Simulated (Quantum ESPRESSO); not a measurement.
Two runs for the Ti K edge of atom 2 in TiPt (Pm-3m). Run A: Quantum ESPRESSO XSpectra, LDA, excited-electron core hole (neutral cell), 8-atom cell with 5.5 Å between holes, 5×5×5 k points, dipole transitions, Lorentzian half width 0.4 eV, without spin-orbit coupling. Run B differs in one choice.

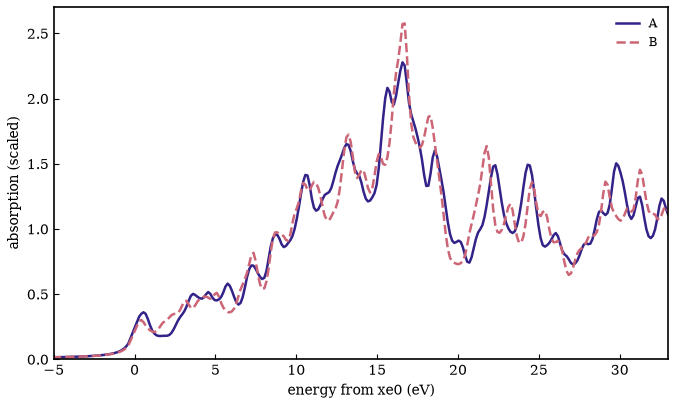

Energy from the energy zero of the input (xe0, at the border of filled and empty states); intensity scaled to a mean of 1 over the first 20 eV.

Q: What was changed?
a) the plane-wave cutoff
b) the broadening
c) the radius of the reconstruction
d) the size of the supercell

(d): run B changes the supercell atoms from 8 to 2, and the k mesh follows the cell. The scaled spectrum changes by 15 % r.m.s. The highest intensity below 24 eV goes from 16.6 eV (2.28) to 16.7 eV (2.58). Other settings could leave a like mark; this is the one that was changed.

Wall times in the study that this comes from, which may hold more runs than are used here (LDA, TiPt, cutoff 40 Ry), all on 4 MPI ranks of Arm Neoverse V1, shared host:

| program | run | atoms | k-mesh | core hole | wall time |
| --- | --- | --- | --- | --- | --- |
| Quantum ESPRESSO's pw.x | SCF | 2 | 8×8×8 | – | 6.7 s |
| Quantum ESPRESSO's pw.x | SCF | 8 | 6×6×6 | XCH | 96 s |
| Quantum ESPRESSO's xspectra.x | absorption spectrum | 8 | 5×5×5 | XCH | 52 s |
| Quantum ESPRESSO's pw.x | SCF (altered settings) | 2 | 8×8×8 | XCH | 7.1 s |
| Quantum ESPRESSO's xspectra.x | absorption spectrum (altered settings) | 2 | 7×7×7 | XCH | 8.1 s |

Each time is that of one step. Some steps read the files of earlier runs, which need not all be listed here.

[Hosts, paths, dates, database ids (printed as entryN), source tags and the programs' standing remarks are cut or masked in the printed files.]

[Lists of maxima count a maximum above −3 eV only where it reaches 4 % of the highest in the window and stands out from its surroundings by 2 % of it (1.5 % where it reaches 55 %); shoulders and weaker maxima are passed over, and of the rest the first, up to two pre-edge ones and the few strongest are named.]

[This study's Quantum ESPRESSO runs used version 7.5.]
